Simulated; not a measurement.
# MnCH2 (sextet): inputs that go wrong at distance Mn1–C2 = 2.251 Å

2 inputs are run for MnCH2 (sextet) as typed; the log has to tell whether the result can be used and what must change.

Computed with an electronic-structure code, Gaussian basis. Level: the settings change from run to run.

19 further runs of the same task are left out: 2 for a mislabelled method, 1 for a known fault of the program, 13 that didn't finish, 3 set aside as unsound or not needed.

## (1) What is computed

The geometry derives from a PBE0/def2-TZVP stationary point (not a proven minimum). One bond is set to the value named and the two fragments are kept rigid.

4 atoms, charge 0, spin multiplicity 6.

Atoms are counted from 1 here; the program's logs count them from 0.

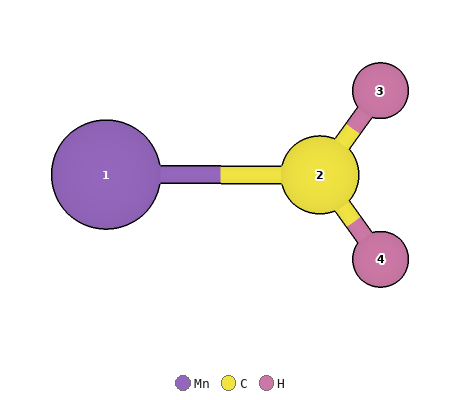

The structure; manganese purple, carbon yellow, hydrogen pink; atoms are numbered from 1 in the order of the file.

## (2) Input 1

The input, in.yaml:

```yaml
crystal:
  periodic: [false, false, false]
  atoms:
    - {symbol: Mn, position_ang: [0.000000, 0.000000, 0.476493]}
    - {symbol: C, position_ang: [0.000000, 0.000000, -1.774507]}
    - {symbol: H, position_ang: [0.000000, 0.890458, -2.413112]}
    - {symbol: H, position_ang: [0.000000, -0.890458, -2.413112]}
basis:
  gaussian: {orbitals: 6-31G}
magnetization: {spin_polarized: true, initial_magnetization: 9}
hamiltonian: {xc: hf}
output: {forces: true, orbitals: {seedname: orbitals}}
```

Run with:

```sh
$ dft run in.yaml --threads 1 --pin off --events-out ev --progress --plain --max-ram 2393MiB
```

Standard output:

```text
Functional definition: HF
  name "HF"
  cite "Fock, Z. Phys. 61, 126 (1930) doi:10.1007/BF01340294"
  parent pbe
  exchange = exact_x
  correlation = 0
465 factors; integrals over basis functions are off by at most 2.8e-4 eV
mean field evaluation 1: about -32337.8833 eV, gradient 1.0e1 eV
mean field evaluation 2: about -32338.0068 eV, gradient 1.0e1 eV
mean field evaluation 4: about -32339.8249 eV, gradient 2.0e0 eV
mean field evaluation 8: about -32339.9597 eV, gradient 1.5e-1 eV
mean field evaluation 16: about -32339.9604 eV, gradient 3.9e-3 eV
mean field evaluation 32: about -32341.6498 eV, gradient 2.5e-5 eV
mean field evaluation 64: about -32341.5939 eV, gradient 2.1e-1 eV
mean field evaluation 96: about -32341.4138 eV, gradient 4.4e-2 eV
mean field evaluation 128: about -32339.9604 eV, gradient 9.4e-6 eV
mean field -32341.64978098 eV, -1188.5337074933 hartree, gradient 3.9e-6 eV, S^2 24.761525; 6 other end points of the search recorded, 0 dependent functions left out
the calculation of the forces begins
reference -32341.64978098 eV, -1188.5337074933 hartree; 21, 12 occupied and 21, 30 virtual orbitals, 465 factors
Total energy: -32341.64978098 eV, -1188.5337074933 hartree
Atom 0 at     0.000000     0.000000     0.476493 Å, force     0.000000    -0.000000     2.706835 eV/Å
Atom 1 at     0.000000     0.000000    -1.774507 Å, force     0.000000     0.000000    -6.015354 eV/Å
Atom 2 at     0.000000     0.890458    -2.413112 Å, force    -0.000000     0.427993     1.654260 eV/Å
Atom 3 at     0.000000    -0.890458    -2.413112 Å, force    -0.000000    -0.427993     1.654260 eV/Å
Dipole moment:     0.000000     0.000000    -0.842046 e Å
```

Wall time 1.5 s (1 thread of Intel Xeon Platinum 8488C, shared host).

What is wrong: The run converged, which proves nothing about the input. Far too many unpaired electrons are asked for. Its energy belongs to the state of multiplicity 10, not to the sextet that was meant. Cure: set initial_magnetization to that of the wanted state.

## (3) Input 2

The input, in.yaml:

```yaml
crystal:
  periodic: [false, false, false]
  atoms:
    - {symbol: Mn, position_ang: [0.000000, 0.000000, 0.476493]}
    - {symbol: C, position_ang: [0.000000, 0.000000, -1.774507]}
    - {symbol: H, position_ang: [0.000000, 0.890458, -2.413112]}
    - {symbol: H, position_ang: [0.000000, -0.890458, -2.413112]}
basis:
  gaussian: {orbitals: def2-SVP, point_charges: [{charge: -0.50, position_ang: [4.956, 0.723, 0.061]}]}
magnetization: {spin_polarized: false, initial_magnetization: 5}
correlation: {method: sc_nevpt2, electrons: valence, active_space: {window: {electrons: 27, orbitals: 14}}}
```

The command is unchanged.

Standard output:

```text
Functional definition: HF
  name "HF"
  cite "Fock, Z. Phys. 61, 126 (1930) doi:10.1007/BF01340294"
  parent pbe
  exchange = exact_x
  correlation = 0
607 factors; integrals over basis functions are off by at most 5.9e-4 eV
mean field evaluation 1: about -32337.1197 eV, gradient 2.2e1 eV
mean field evaluation 2: about -32337.1766 eV, gradient 2.2e1 eV
mean field evaluation 4: about -32338.1149 eV, gradient 1.4e1 eV
mean field evaluation 8: about -32339.7344 eV, gradient 4.4e0 eV
mean field evaluation 16: about -32339.8392 eV, gradient 1.3e0 eV
mean field evaluation 32: about -32340.1380 eV, gradient 2.8e-4 eV
mean field evaluation 64: about -32340.1380 eV, gradient 7.4e-2 eV
mean field evaluation 96: about -32340.1229 eV, gradient 1.6e0 eV
mean field evaluation 128: about -32339.6344 eV, gradient 7.4e0 eV
mean field evaluation 160: about -32340.1303 eV, gradient 1.1e0 eV
mean field evaluation 192: about -32340.1348 eV, gradient 4.3e-1 eV
mean field evaluation 224: about -32340.1377 eV, gradient 1.6e-1 eV
mean field evaluation 256: about -32339.6533 eV, gradient 1.6e0 eV
mean field evaluation 288: about -32340.8504 eV, gradient 3.5e0 eV
mean field evaluation 320: about -32340.1365 eV, gradient 2.9e-2 eV
mean field evaluation 352: about -32341.4561 eV, gradient 1.6e-6 eV
mean field evaluation 384: about -32340.5180 eV, gradient 8.5e-2 eV
mean field -32341.61213045 eV, -1188.5323238621 hartree, gradient 2.5e-6 eV, S^2 8.750000; 16 other end points of the search recorded, 0 dependent functions left out
reference -32341.61213045 eV, -1188.5323238621 hartree; 19, 14 occupied and 36, 41 virtual orbitals, 607 factors
Error: 27 electrons in 14 orbitals form no window around the highest filled level of the reference
```

Wall time 13 s (1 thread of Intel Xeon Platinum 8488C, shared host).

What is wrong: The run stopped with an error. The active window can't be built from these electrons and orbitals. Fix: choose counts that fit the spin, the electrons and the basis.

## (4) How the runs ended

| input | level | ended | cause | time |
| --- | --- | --- | --- | --- |
| 1 | HF/6-31G | converged | far too many unpaired electrons are asked for | 1.5 s |
| 2 | NEVPT2(27,14)/def2-SVP | stopped by an error | the active window can't be built from these electrons and orbitals | 13 s |

1 converged, 1 stopped by an error. The input that converges on a wrong geometry or spin is the dangerous one: no error points at it, so geometry and ⟨S²⟩ have to be checked.
